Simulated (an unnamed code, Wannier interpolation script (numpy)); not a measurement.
**CoH: cost and accuracy of the Hall conductivities**

Cheaper and tighter settings are run for CoH. Which results move, and what do they cost?

Main program and level: unnamed code; PBEsol, plane waves, spinors with spin–orbit coupling; Wannier interpolation.

## 1. Set-up

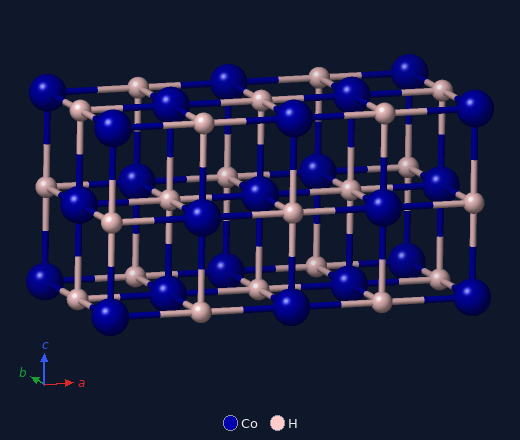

The cell as given, slightly off an axis (cobalt blue, hydrogen pink). 2×1×1 cells are drawn. This picture shows the conventional cell, with its axes. Some periodic images of atoms are drawn too.

The cell is taken from the Materials Project. The cell comes from a database of computed structures and need not be a phase that has been made.

## 2. SCF on spinors, the unnamed code

Anomalous and spin Hall currents need spin–orbit coupling here, so the states are spinors from the start. The run fixes the density and the energy scale for the windows of the Wannier step. With the coupling on, the direction of the moments lowers the symmetry and decides which components may be finite. A path through the zone is solved too, as a test for the model.

Starting order: parallel moments, majority spin along (0.00, 0.00, 1.00).

File input.yaml:

```yaml
crystal:
  lattice:
    - [0.0, 1.84296171, 1.84296171]
    - [1.84296171, 0.0, 1.84296171]
    - [1.84296171, 1.84296171, 0.0]
  atoms:
    - { symbol: Co, position: [0.0, 0.0, 0.0], spin: 2.0, spin_axis: [0.0, 0.0, 1.0] }
    - { symbol: H, position: [0.5, 0.5, 0.5] }
kpoints:
  mp_grid: { grid: [8, 8, 8] }
  band_path:
    path:
      - [0.0, 0.0, 0.0]
      - [0.5, 0.0, 0.5]
      - [0.625, 0.25, 0.625]
      - [0.375, 0.375, 0.75]
      - [0.0, 0.0, 0.0]
      - [0.5, 0.5, 0.5]
    npoints: 15
scf:
  occupations: { method: fermi_dirac, width: 0.05 }
  n_extra_bands: 12
  max_iter: 120
hamiltonian:
  xc: pbesol
  pseudopotentials: { kind: nc_fr }
magnetization:
  noncollinear: true
  spin_orbit: true
basis:
  ecutwfc: 910.0
output:
  write_bands: true
  eigenvalues: true
checkpoint:
  write: ck
```

Run with:

```
$ dft run input.yaml --threads 2 --pin off --max-ram 5120MiB --backend cpu --events-out ev --progress --plain --runs-dir out
```

Numbers of over 12 decimals in the logs are rounded to 6 here.

What it wrote:

```text
Warning: basis.ecutwfc = 910 eV is below the records' recommended 1306.14654 eV, and the density's cutoff is lower with it unless basis.ecutrho_ratio is high enough to keep the records' density cutoff: compare with a run at a higher cutoff
scf.n_extra_bands = 12 over 18 filled bands (N_el = 18.0): the run solves 30 bands
Engine: dft, aarch64-unknown-linux-gnu
Pseudopotentials: kind: nc_fr
[...]
k-point 0: bands = [... 14 lower, 16.5034, 16.6756, 16.6926, 16.7274, 17.6440, 17.6474, 32.9766, 33.0070, ... 8 higher]
  k-point 1: bands = [... 14 lower, 16.3998, 16.4722, 16.7482, 16.8006, 17.5193, 17.5414, 30.5949, 30.6056, ... 8 higher]
  k-point 2: bands = [... 14 lower, 16.4832, 16.5046, 16.6854, 16.7446, 17.7121, 17.7555, 26.5960, 26.8225, ... 8 higher]
  k-point 58: bands = [... 14 lower, 17.3691, 18.3533, 18.3674, 18.3777, 18.7741, 18.8647, 21.9470, 22.7921, ... 8 higher]
[key lines of the parts left out:]
SCF converged after 13 iterations
Magnetization: |M| = 1.1706 μB,  M = (-0.0000, -0.0000, +1.1706) μB
Free energy (F): -4172.902031 eV
Fermi energy:    18.116731 eV
```

It took 14 s on 2 threads of Arm Neoverse V2, shared host; peak memory 0.35 GiB.

This step gave:

```yaml
fermi_energy: 18.12 eV
magnetization: 1.171 μB
```

The run ends ferromagnetic, in the typed pattern.

The cutoff lies under the one recommended for these potentials, to save time; total energies need not be converged at it.

## 3. Wannier functions

Hall sums need up to millions of k-points, far too many to solve directly. Wannier functions carry the Hamiltonian from a coarse mesh to any point. States in the frozen window are kept exactly on the mesh, and the wide outer window gives the s and p orbitals states to project on.

Trial orbitals: Co 4s, Co 4p, Co 3d and H 1s (20 spinor functions). The windows are counted from the Fermi energy of the run before: outer to 48.0 eV above it, frozen to 2.0 eV.

input.yaml, the sections that differ from step 2:

```yaml
kpoints:
  mp_grid: { grid: [8, 8, 8] }
checkpoint:
  read: ck
  post_process_only: true
output:
  wannier:
    kmesh: [5, 5, 5]
    projections:
      - { species: Co, l: s, shell: 4 }
      - { species: Co, l: p, shell: 4 }
      - { species: Co, l: d, shell: 3 }
      - { species: H, l: s, shell: 1 }
    seedname: w
    disentanglement:
      window: [5.34, 66.12]
      frozen_window: [5.34, 20.12]
      conv_tol: 1.0e-07
      mix: 1.0
    minimise: true
    conv_tol: 1.0e-05
    max_iter: 1500
    write_tb: true
    ahc: { kmesh: [25, 25, 25], sigma_tolerance_s_per_cm: 50.0 }
# crystal, scf, hamiltonian, magnetization, basis: as in step 2
```

What it wrote:

```text
[...]
Co: the file doesn't list 4p, so it is added from the neutral free atom
[...]
Crystal: 2 atoms, lattice volume = 12.519 Å³
Basis set: ecut = 910 eV, 749 PW (Γ)
Bands: 30, of which v1, the nominal top of the filled ones, is band 18 counted from 1 (17 counted from 0)
Symmetry: 8 space group operations + 8 with time reversal
[...]
k-points: 59 of 512 (time reversal used)
[...]
WARN: <dir> 338 periodic images of 338 elements of H(R) lie 4.88e-4 to 1.95e-3 Å beyond their element's nearest image, near the 9.77e-4 Å window within which an element is shared among its images; whether they share it moves the interpolated H(k) by 3.0e-2 eV (Frobenius norm, root mean square over the Brillouin zone); at the model's own mesh points H(k) does not change
[key lines of the parts left out:]
Magnetization: |M| = 1.1706 μB,  M = (+0.0000, -0.0000, +1.1706) μB
Free energy (F): -4172.902031 eV
Fermi energy:    18.116731 eV
```

The job ended after 41 s (2 threads; peak memory 0.38 GiB; 79 s of CPU time).

Read from the output:

```yaml
gauge_invariant_spread: 10.05 Å²
total_spread: 12.78 Å²
line_searches_of_the_spread: 83
subspace_iterations: 29
mean_miss_of_frozen_states_between_mesh_points: 0.006013 eV
```

The run warns that some states missed the solver's threshold; the test on the path below shows whether that reached the model.

## 4. Berry-phase sums

The Berry curvature peaks sharply where spin–orbit coupling splits states near the Fermi energy, so the sum is repeated on finer meshes, and a temperature smooths the occupation step.

A script picks the subspace from the projections, lowers the spread by a short descent, and takes spin and orbital operators from the orthonormalised projections. Pairs of states closer than 0.02 eV are damped in the spin and orbital sums (the key broadening serves the optics alone). Meshes are rounded to multiples of the Wannier mesh, and the results are averaged over the point group, which imposes its zeros and equalities. The tops of the windows are set anew from the energies on the Wannier mesh. The key l_leaves_out drops the listed p shells from the orbital operator. Vectors are given as (σ_yz, σ_zx, σ_xy). The axis is that of the majority spin, which the programs print as a positive magnetization (up less down electrons); the magnetic moment of electrons points against their spin, so papers that count along it give the other sign.

File berry.in:

```
seed = w
model = projections
fermi_energy = 18.11673
temperature = 200
threads = 2
electrons = 10
moments = 0.000 -0.000 1.172  0.000 0.000 0.420
meshes = 25 25 25  55 55 55  85 85 85
reduce_mesh = true
outer_window = 5.34 54.78
frozen_window = 5.34 20.12
subspace_iterations = 15
spread_steps = 150
start = atomic
l_leaves_out = 2  # p shells of the metals
broadening = 0.2
plane = -0.0 -0.5 -0.5  0 1 0  0 0 1
plane_points = 61
node_window = 0.2
node_mesh = 14
tight_binding_limit = true
bands_file = bands.tsv
path = 0 0 0  0.5 0 0.5  0.625 0.25 0.625  0.375 0.375 0.75  0 0 0  0.5 0.5 0.5
check_window = 1.5
```

Run with:

```
$ python berry.py berry.in
```

What it wrote:

```text
Wannier interpolation of Berry-phase quantities

 bands 46, functions 20, k-points 125 (5 5 5), neighbours 8
 states in the outer window: 22 to 36; frozen: 10 to 12
 subspace: Omega_I = 11.7761 A^2 after 15 iterations; least singular value of the projections 9.76e-02; spread descent 14 steps; share on the trial orbitals 0.9954
 total spread 18.5310 A^2
   n      centre (A)                     spread (A^2)
   1    0.0000    0.0000    0.0000     1.3548
   2    0.0000    0.0000    0.0000     1.3770
   3    0.0000    0.0000    0.0000     1.7081
   4    0.0000    0.0000    0.0000     1.7305
   5    0.0000    0.0000    0.0000     1.7081
   6    0.0000    0.0000    0.0000     1.7305
[...]
sums are averaged over 16 operations of the point group (8 with time reversal)
 Fermi level of the model for 10 electrons at 200 K: 18.0782 eV (-39 meV from the typed one)

 bands on the path within 1.5 eV of the Fermi level: miss against the run's own, r.m.s. 63.5 meV, largest 488 meV (695 levels)
 model ready after 5 s

 anomalous Hall conductivity at the Fermi level (S/cm)
   mesh            T = 0: yz          zx          xy    |  T: yz          zx          xy       seconds   points summed
   25   25   25          0.0         0.0      -412.0  |         0.0         0.0      -310.9       5.1     15625
   55   55   55          0.0         0.0      -227.4  |         0.0         0.0      -217.4       5.0     15750
   85   85   85          0.0         0.0      -188.1  |         0.0         0.0      -207.4      16.0     50625
 mesh 25 25 25: spin Hall z:xy x:yz y:zx     149.6     487.2     468.5; orbital    2660.8    2732.5    2715.2; Nernst   0.000   0.000  -0.683
 mesh 55 55 55: spin Hall z:xy x:yz y:zx     121.5     449.0     426.5; orbital    2648.6    2721.8    2714.5; Nernst   0.000   0.000  -0.223
 mesh 85 85 85: spin Hall z:xy x:yz y:zx     138.4     651.6     596.5; orbital    2644.6    2724.4    2719.3; Nernst   0.000   0.000  -0.698
 without the off-diagonal position elements, mesh 55 55 55, at T:         0.0         0.0      -216.1
 largest part removed by the averaging on the shifted mesh 25 25 25 (noise of model and mesh): ahc 27, shc 115, ohc 37

 at the Fermi level, T = 200 K: states below 10.000, density of states 1.213 /eV a cell
 anomalous Nernst conductivity yz zx xy (A/(m K)):     0.000     0.000    -0.698
 plasma energies xx yy zz (eV):    6.370    6.370    6.362
 spin moment of the model (muB):    0.000    0.000    1.163
 orbital moment about the atoms (muB):   0.0000   0.0000   0.0449
 spin Hall conductivity ((hbar/e) S/cm); rows current, columns field
   x         0.0        0.0        0.0
             0.0        0.0      651.6
             0.0     -596.5        0.0
   y         0.0        0.0     -651.6
             0.0        0.0        0.0
           596.5        0.0        0.0
   z         0.0      138.4        0.0
          -138.4        0.0        0.0
             0.0        0.0        0.0
 orbital (atom-centred) Hall conductivity ((hbar/e) S/cm); rows current, columns field
   x         0.0        0.0        0.0
             0.0        0.0     2724.4
             0.0    -2719.3        0.0
   y         0.0        0.0    -2724.4
             0.0        0.0        0.0
          2719.3        0.0        0.0
   z         0.0     2644.6        0.0
         -2644.6        0.0        0.0
             0.0        0.0        0.0
[...]
curvature map on 61 x 61 points: largest |Omega| x y z (A^2)      541.1      541.1      540.8

 touching points of neighbouring bands within 0.2 eV: 13 found (2 s; the search isn't exhaustive)
    k (fractional)              lower band  E-EF (eV)  Chern number
   0.0880  -0.2023   0.2903       10      -0.194 line or unresolved
  -0.2023   0.0880   0.2903       10      -0.194 line or unresolved
   0.4926   0.2023   0.2903       10      -0.194 line or unresolved
   0.2023   0.4926   0.2903       10      -0.194 line or unresolved
   0.3590   0.3590   0.0000       10       0.141       -1
  -0.3590  -0.3590   0.0000       10       0.141       +1
  -0.3445  -0.3445   0.0000       11       0.117       -1
  -0.4926  -0.2023  -0.2903       10      -0.194 line or unresolved
  -0.2023  -0.4926  -0.2903       10      -0.194 line or unresolved
  -0.4124  -0.0726  -0.4850        9       0.037 line or unresolved
  -0.0726  -0.4124  -0.4850        9       0.037 line or unresolved
   0.2023  -0.0880  -0.2903       10      -0.194 line or unresolved
  -0.0880   0.2023  -0.2903       10      -0.194 line or unresolved

 done after 38 s
```

Wall time 38 s (2 threads); peak memory 0.23 GiB; 70 s of CPU time.

The model misses the run's bands near the Fermi energy by more than 50 meV r.m.s. or 400 meV, so its sums are not taken as properties.

Read from the output:

```yaml
least_singular_value_of_the_projections: 0.09758
miss_along_the_path_near_the_fermi_energy_r_m_s: 0.06352 eV
miss_along_the_path_near_the_fermi_energy_largest: 0.4880 eV
```

## 5. The state with spin–orbit coupling, the unnamed code

The chain is run anew with the cutoff, the self-consistent mesh, the Wannier mesh and the top of the frozen window raised together, so their effects aren't told apart.

Starting order: parallel moments, majority spin along (0.00, 0.00, 1.00).

input.yaml, the sections that differ from step 3:

```yaml
kpoints:
  mp_grid: { grid: [10, 10, 10] }
  band_path:
    path:
      - [0.0, 0.0, 0.0]
      - [0.5, 0.0, 0.5]
      - [0.625, 0.25, 0.625]
      - [0.375, 0.375, 0.75]
      - [0.0, 0.0, 0.0]
      - [0.5, 0.5, 0.5]
    npoints: 15
basis:
  ecutwfc: 1040.0
output:
  write_bands: true
  eigenvalues: true
checkpoint:
  write: ck
# crystal, scf, hamiltonian, magnetization: as in step 3
```

Run with:

```
$ dft run input.yaml --threads 2 --pin off --max-ram 5120MiB --backend cpu --events-out ev --progress --plain --runs-dir out
```

What it wrote:

```text
[...]
Crystal: 2 atoms, lattice volume = 12.519 Å³
Basis set: ecut = 1040 eV, 941 PW (Γ)
Bands: 30, of which v1, the nominal top of the filled ones, is band 18 counted from 1 (17 counted from 0)
Symmetry: 8 space group operations + 8 with time reversal
[...]
k-points: 102 of 1000 (time reversal used)
[...]
k-point 0: bands = [... 14 lower, 16.4122, 16.6490, 16.6537, 16.6980, 17.6188, 17.6219, 32.9756, 33.0004, ... 8 higher]
  k-point 1: bands = [... 14 lower, 16.3713, 16.5318, 16.7204, 16.7672, 17.5631, 17.5775, 31.3227, 31.3246, ... 8 higher]
  k-point 2: bands = [... 14 lower, 16.3738, 16.3919, 16.7647, 16.8362, 17.5921, 17.6355, 28.1752, 28.2994, ... 8 higher]
  k-point 101: bands = [... 14 lower, 17.3661, 18.3676, 18.3776, 18.3917, 18.7821, 18.8728, 21.9149, 22.8161, ... 8 higher]
[key lines of the parts left out:]
SCF converged after 14 iterations
Magnetization: |M| = 1.2087 μB,  M = (+0.0000, +0.0000, +1.2087) μB
Free energy (F): -4173.732064 eV
Fermi energy:    18.056955 eV
```

The job ended after 23 s (2 threads; peak memory 0.43 GiB; 46 s of CPU time).

Numbers from this step:

```yaml
fermi_energy: 18.06 eV
magnetization: 1.209 μB
```

The run ends ferromagnetic, in the typed pattern.

Against the run before, the free energy moves by -415 meV an atom.

## 6. The Wannier set

The Wannier step is made anew for this run.

Trial orbitals: Co 4s, Co 4p, Co 3d and H 1s (20 spinor functions). The windows are counted from the Fermi energy of the run before: outer to 48.0 eV above it, frozen to 3.0 eV.

input.yaml, the sections that differ from step 5:

```yaml
kpoints:
  mp_grid: { grid: [10, 10, 10] }
checkpoint:
  read: ck
  post_process_only: true
output:
  wannier:
    kmesh: [6, 6, 6]
    projections:
      - { species: Co, l: s, shell: 4 }
      - { species: Co, l: p, shell: 4 }
      - { species: Co, l: d, shell: 3 }
      - { species: H, l: s, shell: 1 }
    seedname: w
    disentanglement:
      window: [5.34, 66.06]
      frozen_window: [5.34, 21.06]
      conv_tol: 1.0e-07
      mix: 1.0
    minimise: true
    conv_tol: 1.0e-05
    max_iter: 1500
    write_tb: true
    ahc: { kmesh: [24, 24, 24], sigma_tolerance_s_per_cm: 50.0 }
# crystal, scf, hamiltonian, magnetization, basis: as in step 5
```

What it wrote:

```text
[...]
Co: the file doesn't list 4p, so it is added from the neutral free atom
[...]
Crystal: 2 atoms, lattice volume = 12.519 Å³
Basis set: ecut = 1040 eV, 941 PW (Γ)
Bands: 30, of which v1, the nominal top of the filled ones, is band 18 counted from 1 (17 counted from 0)
Symmetry: 8 space group operations + 8 with time reversal
[...]
k-points: 102 of 1000 (time reversal used)
[...]
k-point 0: bands = [... 14 lower, 16.4122, 16.6490, 16.6537, 16.6980, 17.6188, 17.6219, 32.9756, 33.0004, ... 8 higher]
  k-point 1: bands = [... 14 lower, 16.3713, 16.5318, 16.7204, 16.7672, 17.5631, 17.5775, 31.3227, 31.3246, ... 8 higher]
  k-point 2: bands = [... 14 lower, 16.3738, 16.3919, 16.7647, 16.8362, 17.5921, 17.6355, 28.1752, 28.2994, ... 8 higher]
  k-point 101: bands = [... 14 lower, 17.3661, 18.3676, 18.3776, 18.3917, 18.7821, 18.8728, 21.9149, 22.8161, ... 8 higher]
[...]
[key lines of the parts left out:]
Magnetization: |M| = 1.2087 μB,  M = (-0.0000, +0.0000, +1.2087) μB
Free energy (F): -4173.732064 eV
Fermi energy:    18.056955 eV
```

Elapsed: 50 s, on 2 threads; peak memory 0.57 GiB; 96 s of CPU time.

Read from the output:

```
gauge-invariant spread                         : 10.37 Å²
total spread                                   : 13.19 Å²
line searches of the spread                    : 71
subspace iterations                            : 39
mean miss of frozen states between mesh points : 0.004419 eV
```

The run warns that some states missed the solver's threshold; the test on the path below shows whether that reached the model.

(Continued in part 2 of 2.)

[Logs and program files are shortened in this print: banners, set-up blocks, solver, clock and traceback lines can be left out without a mark of their own.]

[Logs are printed without paths, hosts, clocks, repeated set-up lines and the standing remarks that a program may print on its own settings, such as how far it seeks lower states.]

[Hosts, paths, dates, database ids (printed as entryN), source tags and the programs' standing remarks are cut or masked in the printed files.]

[Where a cell is said to come from a database of computed structures, the database is the Materials Project.]

[Lattice constants of own cells that a recipe calls measured were typed without a cited source.]
